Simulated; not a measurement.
# Density of states and valence spectrum of TiSeS

TiSeS in the trigonal space group P3m1; a = 3.488 Å and c = 6.182 Å. An LDA calculation by the program (a plane-wave cutoff of 420 eV and 12 × 12 × 6 k-points); the density of states was taken on 18 × 18 × 10 k-points. Each shell's density of states is weighted with its atomic cross section and its angular factor (linearly polarised light, analyser at 10°) and broadened (Gaussian of 0.35 eV, Lorentzian of 0.2 eV growing by 0.05 eV per eV of depth).

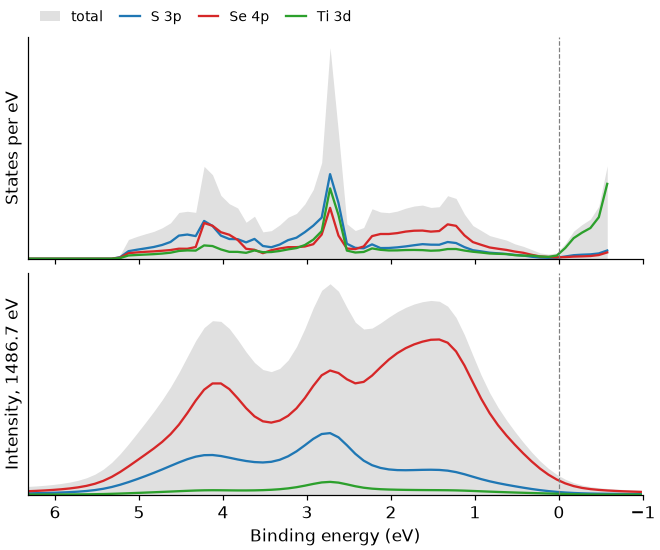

Of the filled states in the plot 35 % are Se 4p, but they give 67 % of the intensity that these states yield at 1486.7 eV, since their cross section per electron is the larger one. In the plot the spectrum peaks at 1.5 eV (Se 4p, 79 %), 2.7 eV (Se 4p, 59 %) and 4.1 eV (Se 4p, 63 %). Another strong line lies outside the plot: Se 4s at 12.2 eV.

The levels are Kohn–Sham ones, so measured peaks can lie elsewhere, and satellites and background are missing. By the usual oxidation states every shell is full or empty here, so LDA may have closed a gap that the real material has. Whether TiSeS takes this structure at room conditions isn't tested here.

Measured cost: 19 s on 4 threads of Arm Neoverse V1, shared host (SCF, fields at the nuclei and DOS, LDA, TiSeS, 3 atoms, k-mesh 12×12×6, cutoff 420 eV, dense mesh 18×18×10).
